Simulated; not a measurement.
# Magnetocrystalline anisotropy of CrTe2

Spin–orbit coupling ties the moments of CrTe2 to the lattice. Along which direction, and how strongly?

Method: PBEsol; plane-wave spin-polarised DFT, collinear, default PAW files, self-consistent single point.

## 1. Starting point

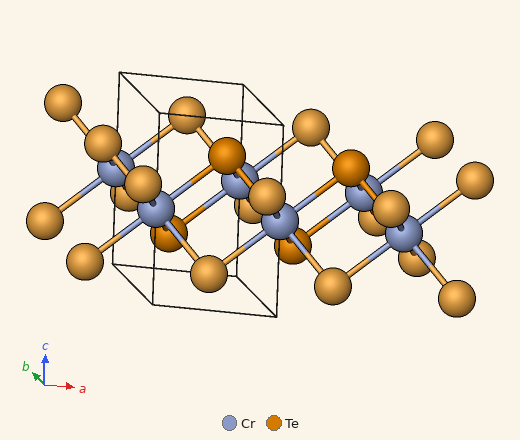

The cell as given, slightly off an axis (chromium light blue, tellurium orange). 2×1×1 cells are drawn. Some periodic images of atoms are drawn too.

Structure file:

```cif
data_structure
_symmetry_space_group_name_H-M 'P 1'
_symmetry_Int_Tables_number 1
_cell_length_a 3.8633
_cell_length_b 3.8633
_cell_length_c 6.1996
_cell_angle_alpha 90.000
_cell_angle_beta 90.000
_cell_angle_gamma 120.000
_cell_volume 80.13
loop_
_atom_site_label
_atom_site_type_symbol
_atom_site_fract_x
_atom_site_fract_y
_atom_site_fract_z
_atom_site_occupancy
Cr1 Cr 0.00000 0.00000 0.50000 1
Te2 Te 0.33333 0.66667 0.25212 1
Te3 Te 0.66667 0.33333 0.74788 1
```

## 2. Self-consistent state

The anisotropy is taken about the ferromagnetic state from the start «ferro +», the lowest with moments of 4 typed orders that finished; other orders were not tried. Wavevectors q are in fractions of the reciprocal vectors of the smallest cell of the crystal, not of the conventional one.

The input, input.yaml:

```yaml
crystal:
  lattice:
    - [3.8632595901, 0.0, 0.0]
    - [-1.9316297951, 3.3456809465, 0.0]
    - [0.0, 0.0, 6.1995532122]
  atoms:
    - { symbol: Cr, position: [0.0, 0.0, 0.5], spin: 3.0 }
    - { symbol: Te, position: [0.33333333, 0.66666667, 0.25212453] }
    - { symbol: Te, position: [0.66666667, 0.33333333, 0.74787547] }
magnetization:
  spin_polarized: true
kpoints:
  mp_grid: { grid: [10, 10, 6] }
hamiltonian:
  xc: pbesol
scf:
  occupations: { method: fermi_dirac, width: 0.1 }
  lower_state_search: "off"
checkpoint:
  write: ground.run
  compress: false
  write_wavefunctions: false
  write_every: 100000
output:
  write_density: true
  write_potential: true
  elf: true
  volumetric_format: npy
```

The run is started by

```console
> dft run input.yaml --threads 4 --pin off --max-ram 8192MiB --backend cpu --events-out ev --progress --plain --runs-dir out
```

Numbers of over 12 decimals in the logs are rounded to 6 here.

The program printed:

```text
Engine: dft, x86_64-unknown-linux-gnu
Pseudopotentials: kind: paw
Pseudopotential: Cr, paw, valence charge 14, recommended cutoff 420 eV (normal), Cr.paw
Pseudopotential: Te, paw, valence charge 16, recommended cutoff 420 eV (normal), Te.paw
Functional definition: PBEsol
  exchange = pbesol_x
  correlation = pbesol_c
Crystal: 3 atoms, lattice volume = 80.131 Å³
Basis set: ecut = 420 eV, 1557 PW (Γ)
Bands: 30, of which v1, the nominal top of the filled ones, is band 23 counted from 1 (22 counted from 0)
Symmetry: 12 space group operations
Space group: P-3m1 (ITA 164), of the structure as read, at distance tolerance 4.3e-5 Å
Magnetic group: BNS 164.85 (UNI 1315), of the structure as read, at distance tolerance 4.3e-5 Å
k-points: 72 of 600
Non-local potential: Cr, projectors of the file, l = 0: 3, l = 1: 2, l = 2: 3, l = 3: 1
Non-local potential: Te, projectors of the file, l = 0: 2, l = 1: 2, l = 2: 2, l = 3: 2
PAW form: soft (Blöchl's): semilocal exchange-correlation on the pseudo side does not see the compensation charge
PAW frozen core: Cr, regenerated for the run's functional, and the local potential with it (the file was generated under x = pbe(κ = 0.804, μ = 0.219515), c = pbe(β = 0.066725))
PAW frozen core: Te, regenerated for the run's functional, and the local potential with it (the file was generated under x = pbe(κ = 0.804, μ = 0.219515), c = pbe(β = 0.066725))
PAW one-centre angular grid: Cr, 590 points (default); XC on 64 Gauss nodes
PAW one-centre angular grid: Te, 590 points (default); XC on 64 Gauss nodes
Initial density: superposition of atomic densities (chi_scale 0.1, normalization cell)
Starting moments: Σ|m| = 3 μB on 1 of 3 sites
Initial wavefunctions: pseudopotential atomic-orbital guess
Functional: x = pbesol(κ = 0.804, μ = 0.123457), c = pbesol(β = 0.046)
SCF iter   1: F=—  HF=-17154.286653 eV  |F-HF|=—  |Δ(HF+E_count)|=         —  Δρ=8.75e-2 (↑8.75e-2 ↓4.31e-2)  dr2=1.72e1  dr2_m=4.63e-1  M=2.011 μB ∫|m|=2.487 μB  β_m=0.30  ethr=3.10e-3  ⟨swp⟩=6.3  Hψ=18199  notcnv=0
preconditioner: auto → Kerker (q_TF=auto, 2.487 Å⁻¹)  [metal: Δε(μ)=0.005 eV  Ē_g=8.256 eV  σ=0.100 eV  W_gap=0.01  n_scr=22 (ndim 8)  ℏωp=17.6 eV  f_vac=0.011  D(μ)=3.59/eV (n_scr^D=34)]
spin=Collinear: Kerker preconditioning applied to the charge; magnetization (m = ρ↑ − ρ↓) channel mixes plain (no charge-response kernel on spin).
SCF iter   2: F=—  HF=-17152.803931 eV  |F-HF|=—  |Δ(HF+E_count)|=    1.48e0  Δρ=3.66e-2 (↑3.66e-2 ↓1.47e-2)  dr2=2.51e0  dr2_m=1.82e-1  M=2.619 μB ∫|m|=3.324 μB  β_m=0.30  ethr=3.10e-3  ⟨swp⟩=3.1  Hψ=10563  notcnv=0  defer=60
Mixer restart at iter 2: flushing history
spin-set hold released at iteration 2 (the charge has settled, or the pull on large starting moments outlasts its swing): the magnetisation degrees of freedom join the quasi-Newton model from the next iteration; the mixer history was flushed
SCF iter   3: F=—  HF=-17152.650199 eV  |F-HF|=—  |Δ(HF+E_count)|=   1.54e-1  Δρ=1.40e-2 (↑1.40e-2 ↓1.37e-2)  dr2=5.88e-1  dr2_m=2.93e-2  M=2.398 μB ∫|m|=3.214 μB  β_m=0.28  ethr=3.10e-3  ⟨swp⟩=2.6  Hψ=7642  notcnv=0  defer=60
SCF iter   4: F=—  HF=-17152.616852 eV  |F-HF|=—  |Δ(HF+E_count)|=   3.33e-2  Δρ=1.00e-2 (↑1.00e-2 ↓8.61e-3)  dr2=2.50e-1  dr2_m=3.58e-2  M=2.481 μB ∫|m|=3.312 μB  β_m=0.53  ethr=1.28e-3  ⟨swp⟩=2.0  Hψ=5544  notcnv=0  defer=58
SCF iter   5: F=—  HF=-17152.623160 eV  |F-HF|=—  |Δ(HF+E_count)|=   6.31e-3  Δρ=7.91e-3 (↑7.91e-3 ↓3.19e-3)  dr2=1.60e-1  dr2_m=8.70e-3  M=2.495 μB ∫|m|=3.417 μB  β_m=0.53  ethr=5.44e-4  ⟨swp⟩=2.1  Hψ=6103  notcnv=0  defer=55
SCF iter   6: F=—  HF=-17152.609598 eV  |F-HF|=—  |Δ(HF+E_count)|=   1.36e-2  Δρ=1.12e-3 (↑1.12e-3 ↓9.42e-4)  dr2=1.35e-2  dr2_m=3.45e-5  M=2.461 μB ∫|m|=3.431 μB  β_m=0.77  ethr=3.48e-4  ⟨swp⟩=2.0  Hψ=5273  notcnv=0  defer=52
SCF iter   7: F=—  HF=-17152.608280 eV  |F-HF|=—  |Δ(HF+E_count)|=   1.32e-3  Δρ=2.45e-4 (↑2.45e-4 ↓2.30e-4)  dr2=2.77e-4  dr2_m=1.93e-6  M=2.449 μB ∫|m|=3.429 μB  β_m=0.80  ethr=2.94e-5  ⟨swp⟩=2.0  Hψ=5142  notcnv=0  defer=50
SCF iter   8: F=—  HF=-17152.608321 eV  |F-HF|=—  |Δ(HF+E_count)|=   4.12e-5  Δρ=1.90e-4 (↑1.90e-4 ↓9.17e-5)  dr2=8.15e-5  dr2_m=5.76e-6  M=2.451 μB ∫|m|=3.430 μB  β_m=0.90  ethr=6.02e-7  ⟨swp⟩=2.0  Hψ=5334  notcnv=0  defer=49
SCF iter   9: F=—  HF=-17152.608342 eV  |F-HF|=—  |Δ(HF+E_count)|=   2.06e-5  Δρ=7.20e-5 (↑7.20e-5 ↓3.11e-5)  dr2=1.17e-5  dr2_m=6.50e-7  M=2.451 μB ∫|m|=3.429 μB  β_m=0.93  ethr=1.77e-7  ⟨swp⟩=2.0  Hψ=4729  notcnv=0  defer=50
SCF iter  10: F=—  HF=-17152.608344 eV  |F-HF|=—  |Δ(HF+E_count)|=   2.37e-6  Δρ=3.09e-5 (↑3.09e-5 ↓1.69e-5)  dr2=2.44e-6  dr2_m=5.81e-8  M=2.450 μB ∫|m|=3.429 μB  β_m=0.97  ethr=2.54e-8  ⟨swp⟩=2.5  Hψ=6352  notcnv=0  defer=50
SCF iter  11: F=—  HF=-17152.608345 eV  |F-HF|=—  |Δ(HF+E_count)|=   4.54e-7  Δρ=2.40e-5 (↑2.40e-5 ↓1.08e-5)  dr2=1.36e-6  dr2_m=3.81e-8  M=2.450 μB ∫|m|=3.429 μB  β_m=0.91  ethr=5.30e-9  ⟨swp⟩=1.9  Hψ=4769  notcnv=0  defer=50
SCF iter  12: F=-17152.608345 eV  HF=-17152.608345 eV  |F-HF|=5.08e-9  |Δ(HF+E_count)|=   3.83e-8  Δρ=3.02e-6 (↑3.02e-6 ↓1.70e-6)  dr2=2.23e-8  dr2_m=6.48e-10  M=2.450 μB ∫|m|=3.429 μB  ethr=2.17e-10  ⟨swp⟩=4.3  Hψ=11685  notcnv=0
SCF 1 converged in 12 iterations: F = -17152.608345 eV  dr2 = 2.23e-8
[...]
SCF converged after 12 iterations
Magnetization: 2.4505 μB (24.2252 up, 21.7748 down)
Absolute magnetization: 3.4327 μB (∫|ρ↑−ρ↓|, with the PAW one-centre terms)
Spin contamination: 0.2691 ħ² per cell (⟨S²⟩ above its minimum at these occupations)
Per-site moments (μB) at R_I (Å): [(2.701337, 1.117291), (-0.149152, 1.117291), (-0.149152, 1.117291)]
Free energy (F): -17152.608345 eV
Harris-Foulkes:  -17152.608345 eV  (|F-HF|=5.08e-9)
Internal energy: -17152.554888 eV  (E = F + TS)
E sigma→0 (E₀):  -17152.581616 eV
Entropy (-TS):   -0.053456 eV (-17.819 meV/atom)
Fermi energy:    9.586263 eV
--- Per-component energies (eV) ---
  E_band       = -754.443431
  E_kinetic    = 702.585376
  E_local      = -4512.403365  (includes V_loc(G=0)·N_el)
  E_nonlocal   = -531.419355
  E_hartree    = 2487.212391
  E_xc         = -383.571172
  E_vxc        = -383.546746  (∫ρ·V_xc dr)
  E_paw        = -10339.957246  (= ΣΔE_a)
  E_vpaw       = -1004.079423  (= ΣTr[D̂ρ^β])
  E_aug_tail   = -0.000051  (compensation charges beyond the density's cutoff)
  E_ewald      = -4575.911095
  E_core_change = 0.909630  (= ΣΔE_core)
  E_smearing   = -0.053456  (= −TS)
  E_closure    = 0.000000  (closes the sum)
  Σ components = -17152.608345   (vs F -17152.608345, Δ=0.00e0)
--- Band table (eV; the first three rows and the last of 144) ---
  k-point 0 ↑: bands = [... 19 lower, 8.4528, 8.4528, 8.7175, 10.6183, 10.6183, 10.9556, 12.0506, 12.0506, ... 3 higher]
  k-point 1 ↑: bands = [... 19 lower, 8.4508, 8.4508, 8.6558, 10.4365, 10.5412, 10.5412, 12.1528, 12.1528, ... 3 higher]
  k-point 2 ↑: bands = [... 19 lower, 8.3079, 8.4470, 8.4470, 9.6145, 10.4066, 10.4066, 12.3421, 12.3421, ... 3 higher]
  k-point 71 ↓: bands = [... 19 lower, 6.8168, 8.5225, 8.5432, 11.2414, 11.4849, 11.5813, 12.5579, 12.9187, ... 3 higher]
```

It took 5.8 s on 4 threads of AMD EPYC 7R13 (Zen 3), shared host; peak memory 0.58 GiB.

Site moment by atom:

```
atom  site moment (μB)
 Cr1              2.70
 Te2             -0.15
 Te3             -0.15
```

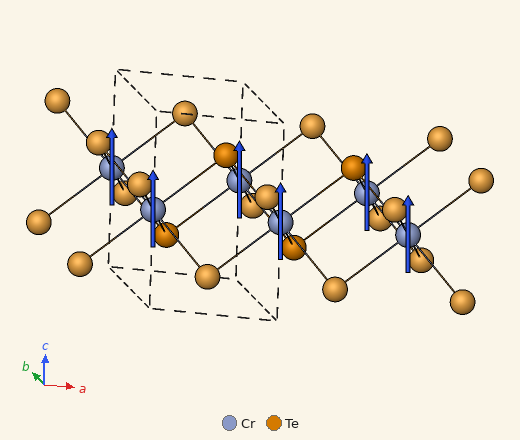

Site moment as arrows, the longest 2.70 μB. Up and down stand for the sign. Arrows give size and sign along the axis of quantisation, drawn up and down the page. 2×1×1 cells are drawn. Some periodic images of atoms are drawn too.

## 3. Anisotropy on a 10×10×6 mesh

Without spin–orbit coupling the computed energy does not depend on the moments' direction. This run adds it in second variation and turns the moments along several directions.

input.yaml, the sections that differ from step 2:

```yaml
crystal:
  lattice:
    - [3.8632595901, 0.0, 0.0]
    - [-1.9316297951, 3.3456809465, 0.0]
    - [0.0, 0.0, 6.1995532122]
  atoms:
    - { symbol: Cr, position: [0.0, 0.0, 0.5], spin: 2.7 }
    - { symbol: Te, position: [0.33333333, 0.66666667, 0.25212453] }
    - { symbol: Te, position: [0.66666667, 0.33333333, 0.74787547] }
output:
  eigenstates:
    nscf_kmesh: { grid: [10, 10, 6] }
    top_band: c46
    magnetocrystalline_anisotropy: {}
checkpoint:
  read: ground.run
# magnetization, kpoints, hamiltonian, scf: as in step 2
```

The program printed:

```text
Warning: checkpoint.read: spin seed differs: saved …, current …; the loaded state replaces the seed-built initial guess (but the starting_ns of a DFT+U solve that opens without the state's occupation matrices), so the run may converge into the producing seed's basin, or, where the symmetry group that follows from this deck's starting moments and starting_ns does not hold the saved magnetisation, lose that magnetisation at its first build. Where atoms have moved since the state was saved, this difference can also decide whether moments are moved with them. A self-consistent run of this deck without the state starts from its starting moments and, under a DFT+U term, its starting_ns
[...]
Crystal: 3 atoms, lattice volume = 80.131 Å³
Basis set: ecut = 420 eV, 1557 PW (Γ)
Bands: 30, of which v1, the nominal top of the filled ones, is band 23 counted from 1 (22 counted from 0)
[... 1 set-up line left out ...]
[...]
k-points: 72 of 600
[...]
Stability of the state it starts from, as read at its close in the collinear treatment: not read negative (Ritz values of 1 − χ₀K, real part plus size of imaginary part, from 0.83 to 0.94, by its mixing steps under the symmetry group of the SCF that read it); its run was given moments
Starting moments: Σ|m| = 2.7 μB on 1 of 3 sites; this step starts from the density that it was given
[...]
iter 1 solved again at ethr=2.49e-7 eV; its pass at ethr=3.10e-3 eV (dr2=1.15e-4 eV) is discarded
SCF iter   1: F=—  HF=-17152.608344 eV  |F-HF|=—  |Δ(HF+E_count)|=         —  Δρ=3.70e-6 (↑3.70e-6 ↓1.75e-6)  dr2=2.52e-8  dr2_m=1.21e-9  M=2.450 μB ∫|m|=3.429 μB  β_m=0.30  ethr=2.49e-7  ⟨swp⟩=3.7  Hψ=28951  notcnv=0
eigensolver tolerance schedule: the retry pair's looser diagonalisation over-reported the residual by 4555.24 of it (diagonalisation noise at 0.58 of the residual, at the tolerance the schedule requests for it); recorded, not acted on — ethr = c·dr2/N_el stays at c = 1.0e-1
[...]
SCF iter   2: F=—  HF=-17152.608345 eV  |F-HF|=—  |Δ(HF+E_count)|=   7.33e-7  Δρ=1.65e-6 (↑1.65e-6 ↓1.31e-6)  dr2=9.97e-9  dr2_m=1.14e-10  M=2.450 μB ∫|m|=3.429 μB  β_m=0.30  ethr=5.47e-11  ⟨swp⟩=7.1  Hψ=14478  notcnv=0
SCF iter   3: F=-17152.608345 eV  HF=-17152.608345 eV  |F-HF|=2.16e-9  |Δ(HF+E_count)|=  7.13e-10  Δρ=1.25e-6 (↑1.25e-6 ↓1.08e-6)  dr2=6.88e-9  dr2_m=4.79e-11  M=2.450 μB ∫|m|=3.429 μB  ethr=2.17e-11  ⟨swp⟩=1.0  Hψ=9297  notcnv=0
SCF 1 converged in 3 iterations: F = -17152.608345 eV  dr2 = 6.88e-9
[...]
NSCF: frozen V_eff on 72 k-points
Magnetocrystalline anisotropy: 0 of 72 k-points coupled
Magnetocrystalline anisotropy: 64 of 72 k-points coupled
Magnetocrystalline anisotropy: 72 of 72 k-points coupled
SCF converged after 3 iterations
Magnetization: 2.4505 μB (24.2252 up, 21.7748 down)
Absolute magnetization: 3.4327 μB (∫|ρ↑−ρ↓|, with the PAW one-centre terms)
[...]
Per-site moments (μB) at R_I (Å): [(2.701330, 1.117291), (-0.149153, 1.117291), (-0.149153, 1.117291)]
Free energy (F): -17152.608345 eV
[...]
Internal energy: -17152.554888 eV  (E = F + TS)
E sigma→0 (E₀):  -17152.581616 eV
Entropy (-TS):   -0.053457 eV (-17.819 meV/atom)
Fermi energy:    9.586277 eV
[...]
--- Band table (eV; the first three rows and the last of 144) ---
  k-point 0 ↑: bands = [... 19 lower, 8.4528, 8.4528, 8.7175, 10.6183, 10.6183, 10.9556, 12.0506, 12.0506, ... 3 higher]
  k-point 1 ↑: bands = [... 19 lower, 8.4509, 8.4509, 8.6558, 10.4365, 10.5412, 10.5412, 12.1528, 12.1528, ... 3 higher]
  k-point 2 ↑: bands = [... 19 lower, 8.3079, 8.4470, 8.4470, 9.6145, 10.4066, 10.4066, 12.3421, 12.3421, ... 3 higher]
  k-point 71 ↓: bands = [... 19 lower, 6.8168, 8.5225, 8.5433, 11.2414, 11.4849, 11.5814, 12.5579, 12.9187, ... 3 higher]
```

The job ended after 35 s (4 threads; peak memory 0.69 GiB).

Numbers from this step:

```yaml
free_energy: -17152.6083 eV
magnetization: 2.450 μB
symmetry_operations: 12
final_state: ferromagnetic
kernel_scale: 1.040
goldstone_residual: 0.01369
uniaxial_constants_k1_k2: -0.5628, -0.04124 meV
k1_k2_by_tetrahedra: -0.5543, -0.2332 meV
```

Force theorem, second variation; meV a cell from the first direction. Anisotropy, by row:

```
     x       y       z  energy (meV)  energy tetrahedra (meV)  beyond first order (meV)  spread (meV)  spread tetrahedra (meV)  on atom Cr1 (meV)  on atom Te2 (meV)  on atom Te3 (meV)
     0       0       1             0                        0                  0.006481             0                        0                  0                  0                  0
     1       0       0       -0.6043                  -0.7826                  0.002139         2.621                     4.97            0.08134             -0.471             -0.471
 0.866     0.5       0       -0.6038                  -0.7923                   0.00214         2.581                    4.964            0.08133            -0.4707            -0.4707
0.7071       0  0.7071       -0.2917                  -0.3348                  0.003788         1.402                    2.931            0.04108             -0.222             -0.222
0.6124  0.3535  0.7071       -0.2931                  -0.3144                  0.003808         1.518                    3.272            0.04027            -0.2241            -0.2241
```

Energies count from the first direction. The columns «spread» are the scatter between sub-meshes. A cell here is the cell of the run, with 3 atoms. «Beyond first order» is the run's estimate of what its approximation leaves out. The last columns give the parts found on single atoms, which need not add up to the whole.

The directions spread over 0.604 meV a cell, the easiest of those tried, (1.00, 0.00, 0.00), lying 90° from the conventional c axis. The largest of the run's measures of uncertainty (scatter between sub-meshes where computed, gap between the sums, terms beyond first order) is 4.97 meV.

## 4. Anisotropy on a 14×14×8 mesh

Differences of this size are sensitive to the sampling, so the pass is repeated on another mesh.

Edit input.yaml of step 3 so:

```diff
@@ -20,3 +20,3 @@
   eigenstates:
-    nscf_kmesh: { grid: [10, 10, 6] }
+    nscf_kmesh: { grid: [14, 14, 8] }
     top_band: c46
```

The program printed:

```text
[...]
Crystal: 3 atoms, lattice volume = 80.131 Å³
Basis set: ecut = 420 eV, 1557 PW (Γ)
Bands: 30, of which v1, the nominal top of the filled ones, is band 23 counted from 1 (22 counted from 0)
[... 1 set-up line left out ...]
[...]
k-points: 72 of 600
[...]
SCF iter   3: F=-17152.608345 eV  HF=-17152.608345 eV  |F-HF|=2.16e-9  |Δ(HF+E_count)|=  7.13e-10  Δρ=1.25e-6 (↑1.25e-6 ↓1.08e-6)  dr2=6.88e-9  dr2_m=4.79e-11  M=2.450 μB ∫|m|=3.429 μB  ethr=2.17e-11  ⟨swp⟩=1.0  Hψ=9297  notcnv=0
SCF 1 converged in 3 iterations: F = -17152.608345 eV  dr2 = 6.88e-9
[...]
Magnetocrystalline anisotropy: 0 of 168 k-points coupled
Magnetocrystalline anisotropy: 64 of 168 k-points coupled
Magnetocrystalline anisotropy: 128 of 168 k-points coupled
Magnetocrystalline anisotropy: 168 of 168 k-points coupled
SCF converged after 3 iterations
Magnetization: 2.4505 μB (24.2252 up, 21.7748 down)
Absolute magnetization: 3.4327 μB (∫|ρ↑−ρ↓|, with the PAW one-centre terms)
[...]
Per-site moments (μB) at R_I (Å): [(2.701330, 1.117291), (-0.149153, 1.117291), (-0.149153, 1.117291)]
Free energy (F): -17152.608345 eV
[...]
Internal energy: -17152.554888 eV  (E = F + TS)
E sigma→0 (E₀):  -17152.581616 eV
Entropy (-TS):   -0.053457 eV (-17.819 meV/atom)
Fermi energy:    9.586277 eV
[...]
--- Band table (eV; the first three rows and the last of 144) ---
  k-point 0 ↑: bands = [... 19 lower, 8.4528, 8.4528, 8.7175, 10.6183, 10.6183, 10.9556, 12.0506, 12.0506, ... 3 higher]
  k-point 1 ↑: bands = [... 19 lower, 8.4509, 8.4509, 8.6558, 10.4365, 10.5412, 10.5412, 12.1528, 12.1528, ... 3 higher]
  k-point 2 ↑: bands = [... 19 lower, 8.3079, 8.4470, 8.4470, 9.6145, 10.4066, 10.4066, 12.3421, 12.3421, ... 3 higher]
  k-point 71 ↓: bands = [... 19 lower, 6.8168, 8.5225, 8.5433, 11.2414, 11.4849, 11.5814, 12.5579, 12.9187, ... 3 higher]
```

Elapsed: 50 s, on 4 threads; peak memory 1.1 GiB; 3.1 min of CPU time.

Numbers from this step:

```
free energy               : -17152.6083 eV
magnetization             : 2.450 μB
symmetry operations       : 12
final state               : ferromagnetic
kernel scale              : 1.038
Goldstone residual        : 0.01380
uniaxial constants K1, K2 : -1.024, 0.01598 meV
K1, K2 by tetrahedra      : -1.305, 0.05268 meV
```

Force theorem, second variation; meV a cell from the first direction. Anisotropy, by row:

```
     x       y       z  energy (meV)  energy tetrahedra (meV)  beyond first order (meV)  spread (meV)  spread tetrahedra (meV)  on atom Cr1 (meV)  on atom Te2 (meV)  on atom Te3 (meV)
     0       0       1             0                        0                  0.003549             0                        0                  0                  0                  0
     1       0       0        -1.008                   -1.253                   0.00248        0.9273                     2.59            0.07363            -0.2941            -0.2941
 0.866     0.5       0        -1.008                   -1.252                  0.002478        0.9339                    2.611            0.07358            -0.2941            -0.2941
0.7071       0  0.7071        -0.508                  -0.6396                   0.00258        0.5323                    1.692            0.03682            -0.1524            -0.1524
0.6124  0.3535  0.7071       -0.5091                  -0.6337                  0.002565        0.5299                    1.714            0.03686            -0.1553            -0.1553
```

The directions spread over 1.01 meV a cell, the easiest of those tried, (1.00, 0.00, 0.00), lying 90° from the conventional c axis. The largest of the run's measures of uncertainty (scatter between sub-meshes where computed, gap between the sums, terms beyond first order) is 2.61 meV.

## 5. The meshes together

```
   mesh  range of energies (meV a cell)  easiest, from c (°)  time
10×10×6                           0.604                   90  35 s
14×14×8                            1.01                   90  50 s
```

## 6. Summary of results

- easiest direction tried: (1.00, 0.00, 0.00) or (0.87, 0.50, 0.00)
- angle of the lowest from c: 90°
- spread of the directions' energies: 1.01 meV a cell

On the finest mesh the easiest of the directions tried lies 90° from the c axis, and turning to the hardest one tried costs 1.01 meV a cell of 3 atoms; the run's largest measure of uncertainty is 2.61 meV. Between the last two meshes the direction of the smeared sum stays and the size goes from 0.604 to 1.01 meV, so the size is not converged. Both sums on all meshes give this direction, though the scatter between sub-meshes is large.

To bear in mind: The anisotropy comes from the force theorem. The anisotropy from dipole–dipole forces, which matters for large moments, is not included. The cell is a computed entry of a database, at its computed volume; whether it is the phase that this substance takes at low temperature was not checked, so the results belong to this structure alone. The program's own search for lower states was off in the run that this rests on. This state has no gap, for one spin at least. Whether the real crystal is a metal was not checked: correlation or a distortion that this level or cell lacks can open a gap in such compounds.

[Logs and program files are shortened in this print: banners, set-up blocks, solver, clock and traceback lines can be left out without a mark of their own.]

[Logs are printed without paths, hosts, clocks, repeated set-up lines and the standing remarks that a program may print on its own settings, such as how far it seeks lower states.]

[Hosts, paths, dates, database ids (printed as entryN), source tags and the programs' standing remarks are cut or masked in the printed files.]

[Where a cell is said to come from a database of computed structures, the database is the Materials Project.]
